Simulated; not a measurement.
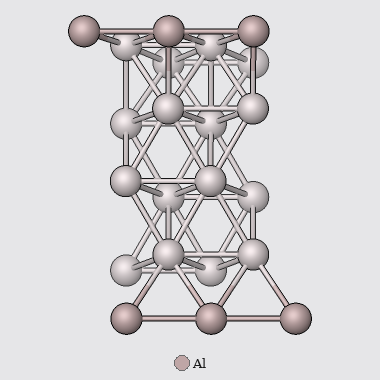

The system is Si on an Al(101) slab cut from the P6_3/mmc phase, its upper half relaxed before the scan (18 atoms of substrate and one adsorbate in a 2 × 1 cell); the picture shows it without the atoms that are moved over the map. 
- Si is moved over the surface cell at a fixed height above a rigid substrate; the origin of the map has the adsorbate above Al17; the height is held at 3.10 Å.
- Places are given modulo a cell vector. The map is drawn in real space over the plane of the surface.
- The grid has 4 × 4 points.
- Places are given in fractions of the 1 × 1 surface cell.
- All energies are given in eV relative to the lowest grid point.
- The runs have no spin polarisation, so an open-shell adsorbate far from the surface lies too high. At a fixed height the lowest place need not be the adsorption site.
- The calculation used DFT PBE+D3(BJ), scalar-relativistic, plane waves, PAW. Settings: cutoff 420 eV, k-mesh 5×3×1, gaussian smearing 0.1 eV, no spin polarisation.

Range: position of Si19 along the first surface vector from 0.00 to 0.75; position of Si19 along the second surface vector from 0.00 to 0.75.

**What will the energy surface look like?**

The lowest grid point is at a bridge site between two Al atoms, (2/4, 0/4) of the cell vectors. The highest grid point, (3/4, 2/4) of the cell vectors, lies 1.28 eV above the lowest.

| second ↓, first → | 0/4 | 1/4 | 2/4 | 3/4 |
| --- | --- | --- | --- | --- |
| 3/4 | 0.83 | 0.83 | 0.84 | 0.83 |
| 2/4 | 1.28 | 1.28 | 1.28 | 1.28 |
| 1/4 | 1.04 | 1.04 | 1.04 | 1.04 |
| 0/4 | 0.03 | 0.02 | 0.00 | 0.01 |

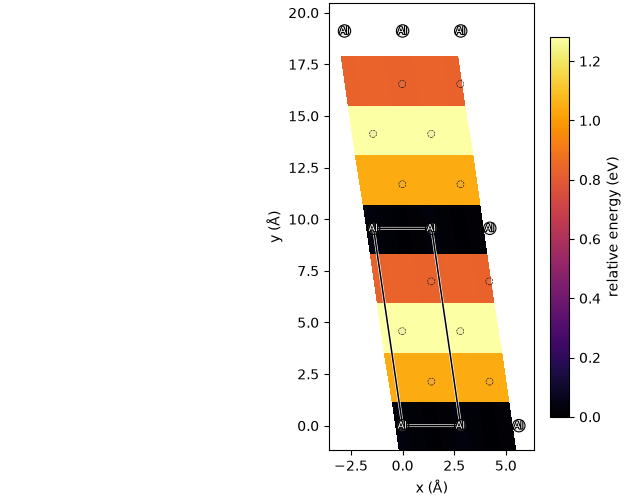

In the figure: one coloured cell a grid point, labelled circles for the atoms of the top layer and small ones for the second layer, the outline of one cell of the 2 × 2 shown.

Time for the 16 points that were run: 27 min on 1 thread of Arm Neoverse V2, with other jobs on the host.

PAW datasets: the set soft_1.
